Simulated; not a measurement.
# Zone-centre vibrations of KCl

Sylvite (KCl) in the cubic space group Fm3̄m, a = 6.293 Å. Zone-centre modes computed with r²SCAN by linear response (a plane-wave cutoff of 500 eV and 6 × 6 × 6 k-points), at the computed lattice constants. Each line is drawn with a width of 6 cm⁻¹, chosen for the plot; the lines are those of transverse modes, and the longitudinal ones of polar modes lie higher.

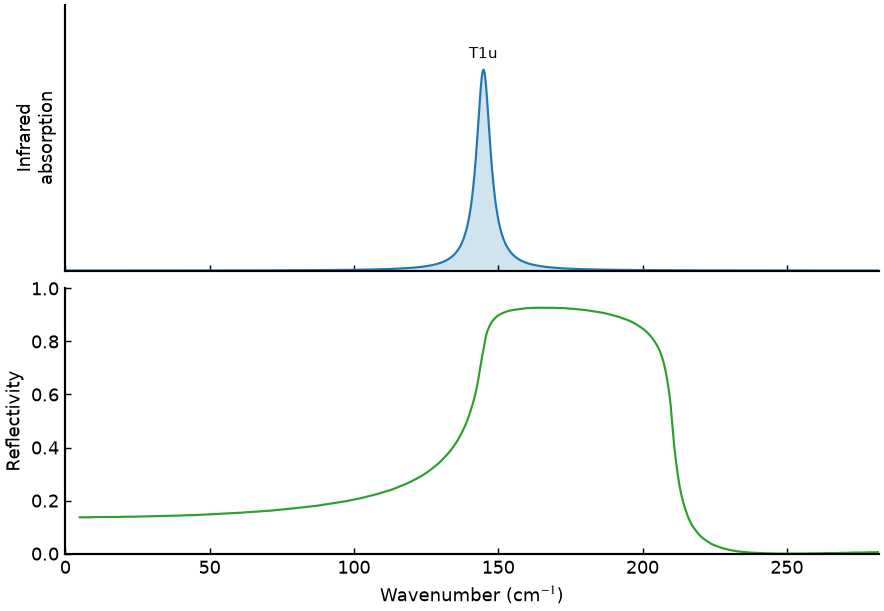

With two atoms in the primitive cell there are 3 optical modes. The two transverse ones lie at 144.9 cm⁻¹; the longitudinal one is lifted by its electric field. The vibrations raise the dielectric constant from 2.25 (electrons alone) to 4.73. By the Lyddane–Sachs–Teller relation the longitudinal partner of the single infrared mode then lies at 210 cm⁻¹. More than 80 % of the light is reflected from about 145 to 205 cm⁻¹: the reststrahlen band. The reflectivity treats each mode as an oscillator whose damping is assumed to be 2 % of its frequency.

Run time: 17 s on 4 threads of Arm Neoverse V2, shared host (DFPT phonons, r2SCAN, KCl, 2 atoms, k-mesh 6×6×6, cutoff 500 eV).
